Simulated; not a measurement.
# ZnO: scans of the energy surface, part 2 of 2

This session takes ZnO and sets out to get the zone-centre phonons and trace the energy along mode 4.

DFT PBE, scalar-relativistic, plane waves, PAW. Earlier steps stand in the parts before.

### 10 Point x = -0.225 Å

File input.yaml:

```yaml
crystal:
  lattice:
    - [3.2794753211, 0.0, 0.0]
    - [-1.6397376605, 2.8401089392, 0.0]
    - [0.0, 0.0, 5.2931304626]
  atoms:
    - { symbol: Zn, position: [0.4098562117, 0.7226853016, 0.0015026881] }
    - { symbol: Zn, position: [0.5901437883, 0.2773146984, 0.5015026881] }
    - { symbol: O, position: [0.2720320036, 0.6217909787, 0.3805973119] }
    - { symbol: O, position: [0.7279679964, 0.3782090213, 0.8805973119] }
basis:
  ecutwfc: 420
kpoints:
  mp_grid: { grid: [12, 12, 6] }
hamiltonian:
  xc: pbe
scf:
  occupations: { method: gaussian, width: 0.05 }
output:
  forces: true
  stress: true
  eigenvalues: true
```

On the command line:

```sh
dft run input.yaml --threads 2 --pin off --max-ram 5120MiB --backend cpu --events-out ev --progress --plain --runs-dir out
```

The log of the run, shortened:

```text
Warning: RAYON_NUM_THREADS=2 ignored (pool sized by the plan → 2); use --threads N
[...]
Pseudopotentials: kind: paw
Pseudopotential: Zn, paw, valence charge 12, recommended cutoff 420 eV (normal), Zn.paw
Pseudopotential: O, paw, valence charge 6, recommended cutoff 420 eV (normal), O.paw
Functional definition: PBE
[...]
Crystal: 4 atoms, lattice volume = 49.301 Å³
Basis set: ecut = 420 eV, 989 PW (Γ), exchange–correlation on 48×48×72 points (8 copies of the dense FFT grid, shifted against one another)
Bands: 22, of which v1, the nominal top of the filled ones, is band 18 counted from 1 (17 counted from 0)
Symmetry: 2 space group operations
Space group: P21 (ITA 4), of the structure as read, at distance tolerance 3.7e-5 Å
k-points: 296 of 864 (time reversal used)
[...]
SCF iter   1: F=—  HF=-7773.571873 eV  |F-HF|=—  |Δ(HF+E_count)|=         —  Δρ=9.62e-4  dr2=2.10e-4  ethr=1.77e-3  ⟨swp⟩=6.1  Hψ=28409  notcnv=0
[...]
SCF converged after 6 iterations
Free energy (F): -7773.573242 eV
[...]
E sigma→0 (E₀):  -7773.573242 eV
Fermi energy:    7.044923 eV
[...]
--- Forces (eV/Å), atoms counted from 1 ---
  atom   1  Zn    -0.27017103    -0.33211632     0.14878318
  atom   2  Zn     0.27017103     0.33211632     0.14878318
  atom   3  O      0.13924609     0.07787506    -0.14877990
  atom   4  O     -0.13924609    -0.07787506    -0.14877990
[...]
--- Stress (GPa, compression-positive) ---
       -1.119136      -0.825644       0.000000
       -0.825644      -0.437715       0.000000
        0.000000       0.000000      -1.622258
  P = ⅓ Tr σ = -1.0597 GPa (-10.597 kbar)
--- Band table (eV; the first three rows and the last of 296) ---
  k-point 0: bands = ["-11.0557", "-10.3686", "1.0135", "1.0868", "1.2015", "1.3401", "1.3841", "1.4380", "2.1130", "2.2697", "2.3002", "2.4110", "2.7212", "5.8910", "6.0991", "6.6053", "6.6294", "6.6920", "7.3978", "11.8280", "14.4911", "18.8716"]
[...]
```

Wall time 17 s (2 threads of Arm Neoverse V1, shared host); peak memory 0.56 GiB.

### 11 At x = 0.150 Å

File input.yaml:

```yaml
crystal:
  lattice:
    - [3.2794753211, 0.0, 0.0]
    - [-1.6397376605, 2.8401089392, 0.0]
    - [0.0, 0.0, 5.2931304626]
  atoms:
    - { symbol: Zn, position: [0.2823180811, 0.6293209101, 0.0015026881] }
    - { symbol: Zn, position: [0.7176819189, 0.3706790899, 0.5015026881] }
    - { symbol: O, position: [0.3742008865, 0.696583792, 0.3805973119] }
    - { symbol: O, position: [0.6257991135, 0.303416208, 0.8805973119] }
basis:
  ecutwfc: 420
kpoints:
  mp_grid: { grid: [12, 12, 6] }
hamiltonian:
  xc: pbe
scf:
  occupations: { method: gaussian, width: 0.05 }
output:
  forces: true
  stress: true
  eigenvalues: true
  write_density: true
  write_potential: true
  elf: true
  volumetric_format: npy
```

On the command line:

```sh
dft run input.yaml --threads 2 --pin off --max-ram 5120MiB --backend cpu --events-out ev --progress --plain --runs-dir out
```

The log of the run, shortened:

```text
[...]
SCF converged after 7 iterations
Free energy (F): -7773.640009 eV
[...]
E sigma→0 (E₀):  -7773.640009 eV
Fermi energy:    7.058832 eV
[...]
--- Forces (eV/Å), atoms counted from 1 ---
  atom   1  Zn     0.24295220     0.21564559     0.07423530
  atom   2  Zn    -0.24295220    -0.21564559     0.07423530
  atom   3  O     -0.02057660    -0.04727540    -0.07424168
  atom   4  O      0.02057660     0.04727540    -0.07424168
[...]
--- Stress (GPa, compression-positive) ---
       -0.106205       0.030958       0.000000
        0.030958      -0.583951       0.000000
        0.000000       0.000000      -0.829736
  P = ⅓ Tr σ = -0.5066 GPa (-5.066 kbar)
--- Band table (eV; the first three rows and the last of 296) ---
  k-point 0: bands = ["-11.0770", "-10.4003", "1.0472", "1.1328", "1.2358", "1.2908", "1.3601", "1.4388", "2.1733", "2.2678", "2.3423", "2.4189", "2.7006", "5.8907", "6.0543", "6.6315", "6.6663", "6.6898", "7.4278", "11.8203", "14.6577", "18.8978"]
[...]
```

Wall time 25 s (2 threads of Arm Neoverse V1, shared host); peak memory 0.57 GiB.

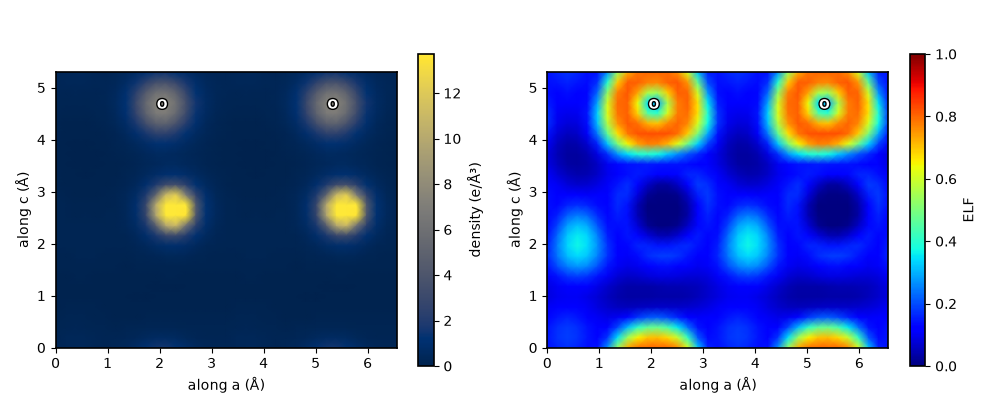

Density (left) and ELF (right) in a lattice plane of the grid's cell (edges 3.28 and 5.29 Å, at 0.303 of the third edge), which holds O. Only atoms in the plane are labelled; the density scale stops at 13.72 e/Å³. Both are smooth fields of the valence electrons: close to the nuclei they are not physical.

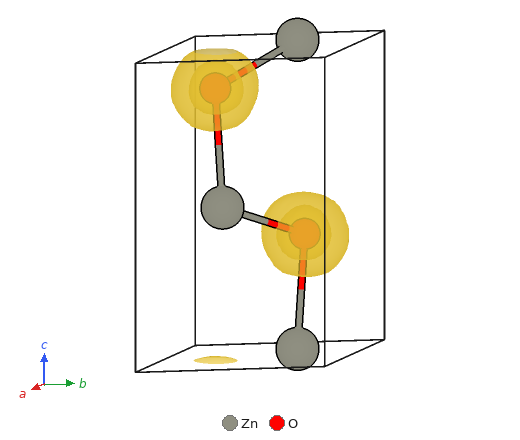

Surface of ELF = 0.78, drawn in one cell.

Outside the cores ELF peaks at 0.84 in the shell around O, 0.6 Å from O.

### 12 At x = -0.075 Å

File input.yaml:

```yaml
crystal:
  lattice:
    - [3.2794753211, 0.0, 0.0]
    - [-1.6397376605, 2.8401089392, 0.0]
    - [0.0, 0.0, 5.2931304626]
  atoms:
    - { symbol: Zn, position: [0.3588409595, 0.685339545, 0.0015026881] }
    - { symbol: Zn, position: [0.6411590405, 0.314660455, 0.5015026881] }
    - { symbol: O, position: [0.3128995567, 0.651708104, 0.3805973119] }
    - { symbol: O, position: [0.6871004433, 0.348291896, 0.8805973119] }
basis:
  ecutwfc: 420
kpoints:
  mp_grid: { grid: [12, 12, 6] }
hamiltonian:
  xc: pbe
scf:
  occupations: { method: gaussian, width: 0.05 }
output:
  forces: true
  stress: true
  eigenvalues: true
```

On the command line:

```sh
dft run input.yaml --threads 2 --pin off --max-ram 5120MiB --backend cpu --events-out ev --progress --plain --runs-dir out
```

The log of the run, shortened:

```text
[...]
SCF converged after 6 iterations
Free energy (F): -7773.680218 eV
[...]
E sigma→0 (E₀):  -7773.680218 eV
Fermi energy:    7.080197 eV
[...]
--- Forces (eV/Å), atoms counted from 1 ---
  atom   1  Zn    -0.09893658    -0.10567054     0.01980069
  atom   2  Zn     0.09893658     0.10567054     0.01980069
  atom   3  O      0.02812487     0.02152078    -0.01979274
  atom   4  O     -0.02812487    -0.02152078    -0.01979274
[...]
--- Stress (GPa, compression-positive) ---
       -0.200176      -0.171946       0.000000
       -0.171946       0.040694       0.000000
        0.000000       0.000000      -0.208134
  P = ⅓ Tr σ = -0.1225 GPa (-1.225 kbar)
--- Band table (eV; the first three rows and the last of 296) ---
  k-point 0: bands = ["-11.0895", "-10.4182", "1.1148", "1.1789", "1.1976", "1.3391", "1.3495", "1.3710", "2.2050", "2.2639", "2.3942", "2.4431", "2.6977", "5.9223", "6.0024", "6.6296", "6.6889", "6.7139", "7.4465", "11.8232", "14.7510", "19.1965"]
[...]
```

It took 17 s on 2 threads of Arm Neoverse V1, shared host; peak memory 0.56 GiB.

### 13 x = 0.263 Å

File input.yaml:

```yaml
crystal:
  lattice:
    - [3.2794753211, 0.0, 0.0]
    - [-1.6397376605, 2.8401089392, 0.0]
    - [0.0, 0.0, 5.2931304626]
  atoms:
    - { symbol: Zn, position: [0.2440566419, 0.6013115926, 0.0015026881] }
    - { symbol: Zn, position: [0.7559433581, 0.3986884074, 0.5015026881] }
    - { symbol: O, position: [0.4048515514, 0.719021636, 0.3805973119] }
    - { symbol: O, position: [0.5951484486, 0.280978364, 0.8805973119] }
basis:
  ecutwfc: 420
kpoints:
  mp_grid: { grid: [12, 12, 6] }
hamiltonian:
  xc: pbe
scf:
  occupations: { method: gaussian, width: 0.05 }
output:
  forces: true
  stress: true
  eigenvalues: true
```

On the command line:

```sh
dft run input.yaml --threads 2 --pin off --max-ram 5120MiB --backend cpu --events-out ev --progress --plain --runs-dir out
```

The log of the run, shortened:

```text
Warning: RAYON_NUM_THREADS=2 ignored (pool sized by the plan → 2); use --threads N
[...]
[... 4 set-up lines as earlier in the session ...]
[...]
Crystal: 4 atoms, lattice volume = 49.301 Å³
Basis set: ecut = 420 eV, 989 PW (Γ), exchange–correlation on 48×48×72 points (8 copies of the dense FFT grid, shifted against one another)
Bands: 22, of which v1, the nominal top of the filled ones, is band 18 counted from 1 (17 counted from 0)
[... 2 set-up lines as earlier in the session ...]
k-points: 296 of 864 (time reversal used)
[...]
SCF iter   1: F=—  HF=-7773.522500 eV  |F-HF|=—  |Δ(HF+E_count)|=         —  Δρ=1.02e-3  dr2=2.23e-4  ethr=1.77e-3  ⟨swp⟩=6.1  Hψ=28647  notcnv=0
[...]
SCF converged after 7 iterations
Free energy (F): -7773.523881 eV
[...]
E sigma→0 (E₀):  -7773.523881 eV
Fermi energy:    7.015818 eV
[...]
--- Forces (eV/Å), atoms counted from 1 ---
  atom   1  Zn     0.47689029     0.39079593     0.18783437
  atom   2  Zn    -0.47689029    -0.39079593     0.18783437
  atom   3  O     -0.01157060    -0.09569953    -0.18783761
  atom   4  O      0.01157060     0.09569953    -0.18783761
[...]
--- Stress (GPa, compression-positive) ---
       -0.665768      -0.249752       0.000000
       -0.249752      -1.510278       0.000000
        0.000000       0.000000      -2.023282
  P = ⅓ Tr σ = -1.3998 GPa (-13.998 kbar)
--- Band table (eV; the first three rows and the last of 296) ---
  k-point 0: bands = ["-11.0452", "-10.3557", "0.9576", "1.0460", "1.2341", "1.2590", "1.3750", "1.4938", "2.1043", "2.2276", "2.2536", "2.3318", "2.7204", "5.8664", "6.1329", "6.5848", "6.6361", "6.6495", "7.3820", "11.8116", "14.4321", "18.5330"]
[...]
```

Wall time 19 s (2 threads of Arm Neoverse V1, shared host); peak memory 0.57 GiB.

### 14 The scan collected

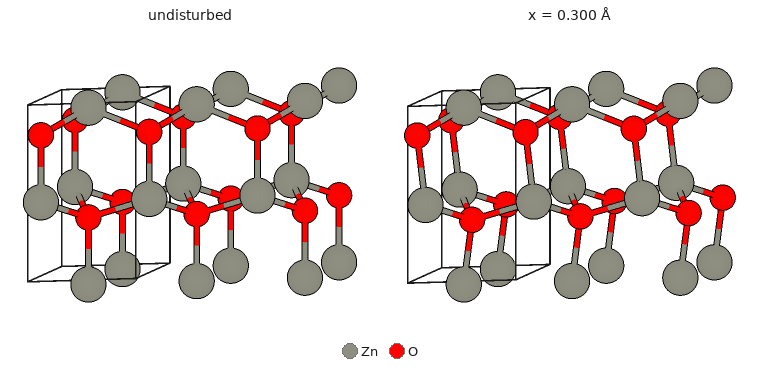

The undisturbed cell and the costliest point of the scan, at one scale, with neighbouring cells.

The scan, with free energies counted from the undisturbed cell:

```
 x (Å)  ΔE (meV/cell)  force along the mode (eV/Å)  pressure (GPa)  gap on the mesh (eV)
-0.300          217.3                        1.501            -1.7                  0.69
-0.225          119.9                        1.098            -1.1                  0.71
-0.150           52.3                        0.709            -0.5                  0.72
-0.075           12.9                        0.346            -0.1                  0.73
 0.000            0.0                        0.000             0.0                  0.74
 0.075           13.0                       -0.350            -0.1                  0.74
 0.150           53.1                       -0.725            -0.5                  0.74
 0.225          122.7                       -1.135            -1.1                  0.74
 0.263          169.2                       -1.349            -1.4                  0.73
 0.300          223.9                       -1.564            -1.7                  0.73
```

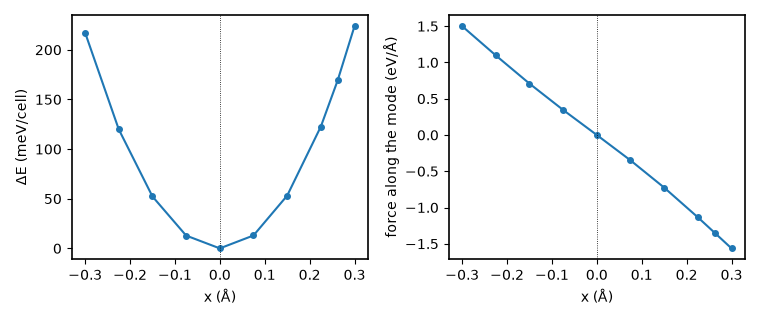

ΔE and force along the mode along the scan.

### 15 Outcome

The summary covers parts 1 to 2.

```
                                                               quantity                  value
                                                                  modes  12 from 0 to 508 cm⁻¹
                   harmonic wavenumber of the mode (frozen normal mode)                91 cm⁻¹
the same from the force at an amplitude of 0.075 Å (frozen normal mode)                91 cm⁻¹
```

**Reading.** Normal modes: the cell is stable against its own zone-centre modes, which says nothing of other wave vectors. Frozen normal mode: the force at the smallest amplitude gives 91 cm⁻¹ against 91 cm⁻¹ from the phonon run, so the curve is close to a parabola there. No sampled point lies below the undisturbed cell. The gap on the mesh stays between 0.69 and 0.74 eV.
